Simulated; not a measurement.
# Zr: a listed cell, distorted in several ways

Aim: see how energy, forces, stress and gap of Zr answer to moves of single atoms, further strains and shifts, other functionals. Nothing is relaxed unless a step says so.

Program: an electronic-structure code. Level of theory: DFT PBE, scalar-relativistic, plane waves, PAW. These are calculated values, not measurements.

3 further runs of the same task are left out: 2 that didn't finish, 1 set aside as unsound or not needed.

### 1 The structure to begin with

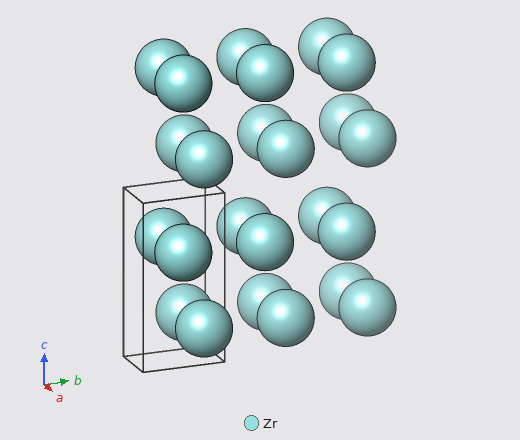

The starting structure, seen slightly off an axis (zirconium light teal). 2×3×2 cells are drawn.

Structure file:

```cif
data_structure
_symmetry_space_group_name_H-M 'P6_3/mmc'
_symmetry_Int_Tables_number 194
_cell_length_a 3.2320
_cell_length_b 3.2320
_cell_length_c 5.1470
_cell_angle_alpha 90.000
_cell_angle_beta 90.000
_cell_angle_gamma 120.000
_cell_volume 46.56
loop_
_atom_site_label
_atom_site_type_symbol
_atom_site_symmetry_multiplicity
_atom_site_Wyckoff_symbol
_atom_site_fract_x
_atom_site_fract_y
_atom_site_fract_z
_atom_site_occupancy
Zr1 Zr 2 c 0.33333 0.66667 0.25000 1
```

The structure comes from the Crystallography Open Database.

### 2 A change within a subgroup

Against the listed cell: strain xx, yy, zz, yz, xz, xy = -3.9, -3.0, -4.9, -0.4, +0.2, +0.3 %; atoms moved by 0.10 Å root mean square, at most 0.10 Å.

File input.yaml:

```yaml
crystal:
  lattice:
    - [3.1064674115, 0.0111827138, 0.0053327971]
    - [-1.5435491914, 2.7090955526, -0.0144781472]
    - [0.00849255, -0.02172034, 4.89232644]
  atoms:
    - { symbol: Zr, position: [0.3656237607, 0.6829314548, 0.2416859613] }
    - { symbol: Zr, position: [0.6343762393, 0.3170685452, 0.7583140387] }
basis:
  ecutwfc: 420
kpoints:
  mp_grid: { grid: [14, 14, 8] }
hamiltonian:
  xc: pbe
scf:
  occupations: { method: gaussian, width: 0.1 }
output:
  forces: true
  stress: true
  eigenvalues: true
```

Launch:

```console
$ dft run input.yaml --threads 1 --pin off --max-ram 1331MiB --backend cpu --events-out ev --progress --plain --runs-dir out
```

Output, shortened:

```text
Warning: RAYON_NUM_THREADS=1 ignored (pool sized by the plan → 1); use --threads N
[...]
Pseudopotentials: kind: paw
Pseudopotential: Zr, paw, valence charge 12, recommended cutoff 420 eV (normal), Zr.paw
Functional definition: PBE
[...]
Crystal: 2 atoms, lattice volume = 41.256 Å³
Basis set: ecut = 420 eV, 799 PW (Γ), exchange–correlation on 48×48×72 points (8 copies of the dense FFT grid, shifted against one another)
Bands: 16, of which v1, the nominal top of the filled ones, is band 12 counted from 1 (11 counted from 0)
Symmetry: 2 space group operations
Space group: P-1 (ITA 2), of the structure as read, at distance tolerance 3.5e-5 Å
k-points: 788 of 1568
[...]
SCF iter   1: F=—  HF=-8367.401737 eV  |F-HF|=—  |Δ(HF+E_count)|=         —  Δρ=3.68e-3  dr2=3.17e-3  ethr=1.77e-3  ⟨swp⟩=4.9  Hψ=53794  notcnv=0
[...]
SCF iter   7: F=-8367.402044 eV  HF=-8367.402044 eV  |F-HF|=4.11e-9  |Δ(HF+E_count)|=   3.46e-8  Δρ=3.42e-6  dr2=6.55e-9  ethr=4.17e-10  ⟨swp⟩=4.1  Hψ=38039  notcnv=0
[...]
SCF converged after 7 iterations
Free energy (F): -8367.402044 eV
[...]
E sigma→0 (E₀):  -8367.396407 eV
Entropy (-TS):   -0.011274 eV (-5.637 meV/atom)
Fermi energy:    16.051660 eV
[...]
--- Forces (eV/Å), atoms counted from 1 ---
  atom   1  Zr    -0.09471911    -0.02107886     0.64615168
  atom   2  Zr     0.09471911     0.02107886    -0.64615168
[...]
--- Stress (GPa, compression-positive) ---
       12.990090      -1.632898       0.003835
       -1.632898      13.416266       0.331614
        0.003835       0.331614      17.759552
  P = ⅓ Tr σ = 14.7220 GPa (147.220 kbar)
--- Band table (eV; the first three rows and the last of 788) ---
  k-point 0: bands = ["-32.5583", "-32.2764", "-11.3705", "-10.1502", "-10.0419", "-9.9140", "-9.8436", "-9.8136", "10.2670", "12.6840", "16.7424", "16.8888", "17.0703", "17.6345", "17.8212", "18.0784"]
[...]
```

It took 45 s on 1 thread of an x86-64 CPU, shared host; peak memory 0.71 GiB.

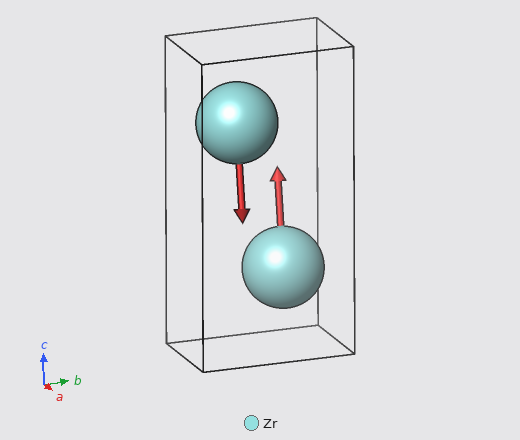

The distorted cell with the forces as red arrows; the longest stands for 0.65 eV/Å.

### 3 Another functional, on a distorted cell: r2SCAN

Against the listed cell: strain xx, yy, zz, yz, xz, xy = +0.6, +0.6, +2.1, +0.0, +0.0, +0.0 %.

File input.yaml:

```yaml
crystal:
  lattice:
    - [3.2507438122, 0.0, 0.0]
    - [-1.625371906, 2.8152267225, 0.0]
    - [0.0, 0.0, 5.2540576]
  atoms:
    - { symbol: Zr, position: [0.3333333333, 0.6666666667, 0.25] }
    - { symbol: Zr, position: [0.6666666667, 0.3333333333, 0.75] }
basis:
  ecutwfc: 500
kpoints:
  mp_grid: { grid: [15, 15, 8] }
hamiltonian:
  xc: r2scan
scf:
  occupations: { method: gaussian, width: 0.1 }
output:
  forces: true
  stress: true
  eigenvalues: true
  populations: true
```

Launch:

```console
$ dft run input.yaml --threads 1 --pin off --max-ram 1331MiB --backend cpu --events-out ev --progress --plain --runs-dir out
```

Output, shortened:

```text
Warning: RAYON_NUM_THREADS=1 ignored (pool sized by the plan → 1); use --threads N
[...]
Pseudopotentials: kind: paw
Pseudopotential: Zr, paw, valence charge 12, recommended cutoff 500 eV (meta_gga), Zr.paw
Functional definition: r2SCAN
[...]
Crystal: 2 atoms, lattice volume = 48.083 Å³
Basis set: ecut = 500 eV, 1237 PW (Γ), exchange–correlation on 96×96×160 points (64 copies of the dense FFT grid, shifted against one another)
Bands: 16, of which v1, the nominal top of the filled ones, is band 12 counted from 1 (11 counted from 0)
Symmetry: 24 space group operations
Space group: P63/mmc (ITA 194), of the structure as read, at distance tolerance 3.6e-5 Å
k-points: 135 of 1800
[...]
SCF iter   1: F=—  HF=-8389.985021 eV  |F-HF|=—  |Δ(HF+E_count)|=         —  Δρ=7.44e-3  dr2=2.08e-2  dr2_τ=9.24e-3  ethr=1.77e-3  ⟨swp⟩=4.8  Hψ=9226  notcnv=0
[...]
SCF iter   6: F=-8390.038920 eV  HF=-8390.038920 eV  |F-HF|=3.16e-8  |Δ(HF+E_count)|=   1.32e-6  Δρ=1.28e-5  dr2=8.44e-8  dr2_τ=2.54e-9  ethr=4.17e-10  ⟨swp⟩=3.2  Hψ=8839  notcnv=0
[...]
SCF converged after 6 iterations
Free energy (F): -8390.038920 eV
[...]
E sigma→0 (E₀):  -8390.034675 eV
Entropy (-TS):   -0.008490 eV (-4.245 meV/atom)
Fermi energy:    13.542465 eV
[...]
--- Forces (eV/Å), atoms counted from 1 ---
  atom   1  Zr     0.00000000     0.00000000     0.00000000
  atom   2  Zr    -0.00000000    -0.00000000     0.00000000
[...]
--- Stress (GPa, compression-positive) ---
       -1.494080      -0.000000      -0.000000
       -0.000000      -1.494080      -0.000000
       -0.000000      -0.000000      -3.386590
  P = ⅓ Tr σ = -2.1249 GPa (-21.249 kbar)
--- Band table (eV; the first three rows and the last of 135) ---
  k-point 0: bands = ["-37.0774", "-36.9391", "-14.8661", "-14.0320", "-14.0320", "-13.9375", "-13.9099", "-13.9099", "7.5922", "10.4208", "14.3285", "14.5302", "14.5323", "14.5323", "15.2096", "15.2096"]
[...]
--- Löwdin populations: 2 sites ---
  site symbol       q [e]
     0     Zr     11.9086
     1     Zr     11.9086
  spilling = 0.007614 (of n_electrons = 24.000000)
```

Wall time 25 s (1 thread of an x86-64 CPU, shared host); peak memory 0.51 GiB.

Site by site:

```csv
atom,Löwdin electrons
Zr1,11.91
Zr2,11.91
```

The Löwdin counts miss 0.18 of the 24 electrons, which the atomic orbitals do not span, so they are no charges.

### 4 Changed: ecutwfc 44.1 Ry

input.yaml, as its differences from that of step 3:

```diff
@@ -9,3 +9,3 @@
 basis:
-  ecutwfc: 500
+  ecutwfc: "44.1 Ry"
 kpoints:
@@ -18,4 +18,3 @@
   forces: true
+  eigenvalues: true
   stress: true
-  eigenvalues: true
-  populations: true
```

Launch:

```console
$ dft run input.yaml --threads 1 --pin off --max-ram 1331MiB --backend cpu --events-out ev --progress --plain --runs-dir out
```

Output, shortened:

```text
Warning: RAYON_NUM_THREADS=1 ignored (pool sized by the plan → 1); use --threads N
[...]
Pseudopotentials: kind: paw
Pseudopotential: Zr, paw, valence charge 12, recommended cutoff 500 eV (meta_gga), Zr.paw
Functional definition: r2SCAN
[...]
Crystal: 2 atoms, lattice volume = 48.083 Å³
Basis set: ecut = 600.0110667240353 eV, 1641 PW (Γ), exchange–correlation on 108×108×180 points (64 copies of the dense FFT grid, shifted against one another)
Bands: 16, of which v1, the nominal top of the filled ones, is band 12 counted from 1 (11 counted from 0)
Symmetry: 24 space group operations
Space group: P63/mmc (ITA 194), of the structure as read, at distance tolerance 3.6e-5 Å
k-points: 135 of 1800
[...]
SCF iter   1: F=—  HF=-8389.989584 eV  |F-HF|=—  |Δ(HF+E_count)|=         —  Δρ=7.60e-3  dr2=2.08e-2  dr2_τ=8.32e-3  ethr=1.77e-3  ⟨swp⟩=4.9  Hψ=9216  notcnv=0
[...]
SCF iter   6: F=-8390.043285 eV  HF=-8390.043285 eV  |F-HF|=2.96e-8  |Δ(HF+E_count)|=   1.47e-6  Δρ=1.32e-5  dr2=8.39e-8  dr2_τ=1.60e-9  ethr=4.17e-10  ⟨swp⟩=3.2  Hψ=9251  notcnv=0
[...]
SCF converged after 6 iterations
Free energy (F): -8390.043285 eV
[...]
E sigma→0 (E₀):  -8390.039042 eV
Entropy (-TS):   -0.008486 eV (-4.243 meV/atom)
Fermi energy:    13.542042 eV
[...]
--- Forces (eV/Å), atoms counted from 1 ---
  atom   1  Zr     0.00000000     0.00000000     0.00000000
  atom   2  Zr    -0.00000000    -0.00000000     0.00000000
[...]
--- Stress (GPa, compression-positive) ---
       -1.506496      -0.000000      -0.000000
       -0.000000      -1.506496      -0.000000
       -0.000000      -0.000000      -3.403847
  P = ⅓ Tr σ = -2.1389 GPa (-21.389 kbar)
--- Band table (eV; the first three rows and the last of 135) ---
  k-point 0: bands = ["-37.0775", "-36.9392", "-14.8662", "-14.0320", "-14.0320", "-13.9376", "-13.9100", "-13.9100", "7.5906", "10.4204", "14.3267", "14.5307", "14.5323", "14.5323", "15.2098", "15.2098"]
[...]
```

Run time: 25 s. Hardware: 1 thread of an x86-64 CPU, shared host; peak memory 0.58 GiB.

```csv
run,ending,energy change,pressure (GPa),gap (eV),force (eV/Å),cycles,time
step 3,converged,0,-2.1,0.00,0.00,6,25 s
variant,converged,-2.2 meV/atom,-2.1,0.00,0.00,6,25 s
```

Changing the cutoff moves the energy by -2.2 meV/atom. More plane waves (600.011 against 500 eV) lower the energy, so the reference carries about that much basis error.

### 5 Another functional, on a distorted cell: r2SCAN

Against the listed cell: strain xx, yy, zz, yz, xz, xy = +2.4, +2.4, +2.4, +0.0, +0.0, +0.0 %.

input.yaml, as its differences from that of step 3:

```diff
@@ -2,5 +2,5 @@
   lattice:
-    - [3.2507438122, 0.0, 0.0]
-    - [-1.625371906, 2.8152267225, 0.0]
-    - [0.0, 0.0, 5.2540576]
+    - [3.3101479395, 0.0, 0.0]
+    - [-1.6550739697, 2.8666722058, 0.0]
+    - [0.0, 0.0, 5.27145446]
   atoms:
@@ -21 +21,5 @@
   populations: true
+  write_density: true
+  write_potential: true
+  elf: true
+  volumetric_format: npy
```

Launch:

```console
$ dft run input.yaml --threads 1 --pin off --max-ram 1331MiB --backend cpu --events-out ev --progress --plain --runs-dir out
```

Output, shortened:

```text
Warning: RAYON_NUM_THREADS=1 ignored (pool sized by the plan → 1); use --threads N
[...]
Pseudopotentials: kind: paw
Pseudopotential: Zr, paw, valence charge 12, recommended cutoff 500 eV (meta_gga), Zr.paw
Functional definition: r2SCAN
[...]
Crystal: 2 atoms, lattice volume = 50.021 Å³
Basis set: ecut = 500 eV, 1255 PW (Γ), exchange–correlation on 100×100×160 points (64 copies of the dense FFT grid, shifted against one another)
Bands: 16, of which v1, the nominal top of the filled ones, is band 12 counted from 1 (11 counted from 0)
Symmetry: 24 space group operations
Space group: P63/mmc (ITA 194), of the structure as read, at distance tolerance 3.7e-5 Å
k-points: 135 of 1800
[...]
SCF iter   1: F=—  HF=-8389.952626 eV  |F-HF|=—  |Δ(HF+E_count)|=         —  Δρ=7.69e-3  dr2=2.43e-2  dr2_τ=8.34e-3  ethr=1.77e-3  ⟨swp⟩=4.8  Hψ=9202  notcnv=0
[...]
SCF iter   6: F=-8389.996787 eV  HF=-8389.996787 eV  |F-HF|=1.40e-8  |Δ(HF+E_count)|=   1.12e-6  Δρ=8.91e-6  dr2=4.87e-8  dr2_τ=2.65e-9  ethr=4.17e-10  ⟨swp⟩=6.1  Hψ=13509  notcnv=0
[...]
SCF converged after 6 iterations
Free energy (F): -8389.996787 eV
[...]
E sigma→0 (E₀):  -8389.992744 eV
Entropy (-TS):   -0.008086 eV (-4.043 meV/atom)
Fermi energy:    12.930889 eV
[...]
--- Forces (eV/Å), atoms counted from 1 ---
  atom   1  Zr     0.00000000    -0.00000000     0.00000000
  atom   2  Zr    -0.00000000     0.00000000     0.00000000
[...]
--- Stress (GPa, compression-positive) ---
       -5.167710       0.000000       0.000000
        0.000000      -5.167710       0.000000
        0.000000       0.000000      -5.752360
  P = ⅓ Tr σ = -5.3626 GPa (-53.626 kbar)
--- Band table (eV; the first three rows and the last of 135) ---
  k-point 0: bands = ["-37.7884", "-37.6646", "-15.5241", "-14.7876", "-14.7876", "-14.6829", "-14.6705", "-14.6705", "7.0523", "9.9192", "13.6988", "13.8812", "13.8812", "14.0181", "14.5541", "14.5541"]
[...]
--- Löwdin populations: 2 sites ---
  site symbol       q [e]
     0     Zr     11.8995
     1     Zr     11.8995
  spilling = 0.008376 (of n_electrons = 24.000000)
```

It took 31 s on 1 thread of an x86-64 CPU, shared host; peak memory 0.52 GiB.

Per atom:

```csv
atom,Löwdin electrons
Zr1,11.90
Zr2,11.90
```

The Löwdin counts miss 0.20 of the 24 electrons, which the atomic orbitals do not span, so they are no charges.

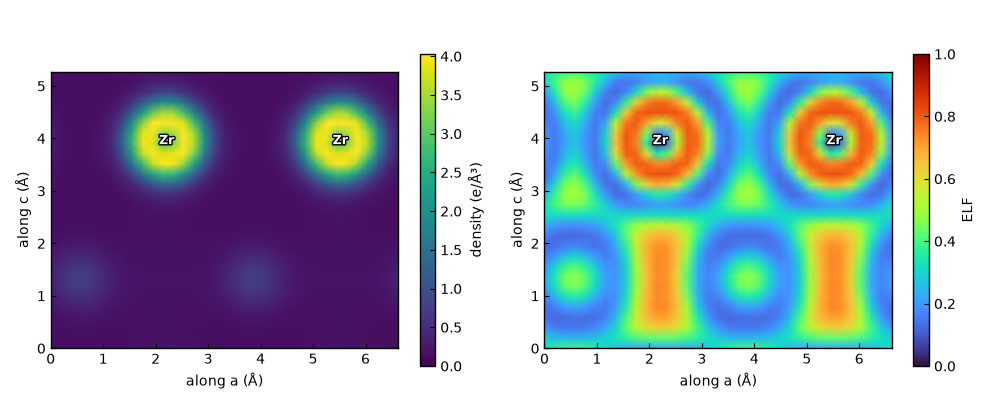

Density (left) and ELF (right) in a lattice plane of the grid's cell (edges 3.31 and 5.27 Å, at 0.333 of the third edge), which holds Zr. Only atoms in the plane are labelled. Both are smooth fields of the valence electrons: close to the nuclei they are not physical.

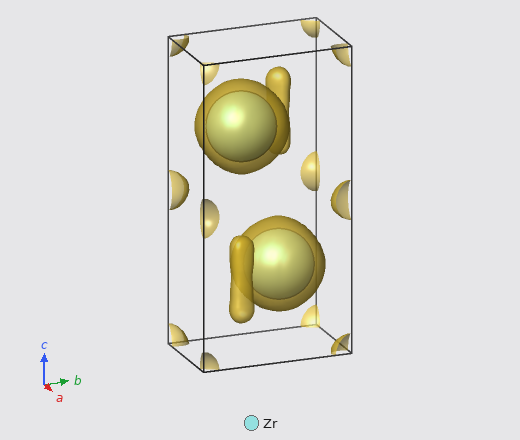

Surface of ELF = 0.71, drawn in one cell.

Maxima of ELF outside the ion cores: 0.77 between the atoms, 2.3 Å from Zr.

### 6 One atom moved

What differs from the listed cell: atom 2 (Zr) moved by 0.15 Å.

File input.yaml:

```yaml
crystal:
  lattice:
    - [3.2319982225, 0.0, 0.0]
    - [-1.6159991112, 2.7989925656, 0.0]
    - [0.0, 0.0, 5.147]
  atoms:
    - { symbol: Zr, position: [0.3333333333, 0.6666666667, 0.25] }
    - { symbol: Zr, position: [0.6934620219, 0.3869240437, 0.75] }
basis:
  ecutwfc: 420
kpoints:
  mp_grid: { grid: [15, 15, 8] }
hamiltonian:
  xc: pbe
scf:
  occupations: { method: gaussian, width: 0.1 }
output:
  forces: true
  stress: true
  eigenvalues: true
```

Launch:

```console
$ dft run input.yaml --threads 1 --pin off --max-ram 1331MiB --backend cpu --events-out ev --progress --plain --runs-dir out
```

Output, shortened:

```text
Warning: RAYON_NUM_THREADS=1 ignored (pool sized by the plan → 1); use --threads N
[...]
Pseudopotentials: kind: paw
Pseudopotential: Zr, paw, valence charge 12, recommended cutoff 420 eV (normal), Zr.paw
Functional definition: PBE
[...]
Crystal: 2 atoms, lattice volume = 46.562 Å³
Basis set: ecut = 420 eV, 929 PW (Γ), exchange–correlation on 48×48×72 points (8 copies of the dense FFT grid, shifted against one another)
Bands: 16, of which v1, the nominal top of the filled ones, is band 12 counted from 1 (11 counted from 0)
Symmetry: 8 space group operations
Space group: Cmcm (ITA 63), of the structure as read, at distance tolerance 3.6e-5 Å
k-points: 320 of 1800
[...]
SCF iter   1: F=—  HF=-8367.666358 eV  |F-HF|=—  |Δ(HF+E_count)|=         —  Δρ=2.99e-3  dr2=1.80e-3  ethr=1.77e-3  ⟨swp⟩=4.7  Hψ=21700  notcnv=0
[...]
SCF iter   6: F=-8367.665828 eV  HF=-8367.665828 eV  |F-HF|=9.75e-10  |Δ(HF+E_count)|=   1.22e-8  Δρ=2.88e-6  dr2=2.97e-9  ethr=2.90e-10  ⟨swp⟩=2.1  Hψ=17099  notcnv=0
[...]
SCF converged after 6 iterations
Free energy (F): -8367.665828 eV
[...]
E sigma→0 (E₀):  -8367.660651 eV
Entropy (-TS):   -0.010356 eV (-5.178 meV/atom)
Fermi energy:    13.996198 eV
[...]
--- Forces (eV/Å), atoms counted from 1 ---
  atom   1  Zr     0.00000000     0.13409145     0.00000000
  atom   2  Zr    -0.00000000    -0.13409145     0.00000000
[...]
--- Stress (GPa, compression-positive) ---
        0.902731      -0.000000       0.000000
       -0.000000      -0.662529       0.000000
        0.000000       0.000000       0.774459
  P = ⅓ Tr σ = 0.3382 GPa (3.382 kbar)
--- Band table (eV; the first three rows and the last of 320) ---
  k-point 0: bands = ["-34.8167", "-34.6595", "-13.3531", "-12.5041", "-12.4481", "-12.3555", "-12.3321", "-12.3183", "8.3596", "10.9792", "14.7890", "14.8525", "14.9732", "15.1815", "15.5770", "15.6897"]
[...]
```

Run time: 26 s. Hardware: 1 thread of an x86-64 CPU, shared host; peak memory 0.5 GiB.

### 7 All points side by side

| step | case | energy (meV/atom) | pressure (GPa) | largest force (eV/Å) | gap on the mesh (eV) |
| --- | --- | --- | --- | --- | --- |
| 2 | a change within a subgroup | +0.0 | 14.7 | 0.65 | 0.00 |
| 3 | another functional, on a distorted cell: r2SCAN | n/a | -2.1 | 0.00 | 0.00 |
| 5 | another functional, on a distorted cell: r2SCAN | n/a | -5.4 | 0.00 | 0.00 |
| 6 | one atom moved | -132.1* | 0.3 | 0.13 | 0.00 |

Energies are counted from step 2, with the smearing taken to zero; a star marks another k mesh, which can shift energies by itself, so starred rows don't rank against the others. Other atoms or functionals have another zero of energy (n/a). A gap of 0.00 means none on the mesh at this level.

In words: Among the distorted cells of the listed formula and level the largest force, 0.65 eV/Å, comes in step 2, shared by 2 atoms. The distorted cells of the listed formula and level show no gap on the mesh.
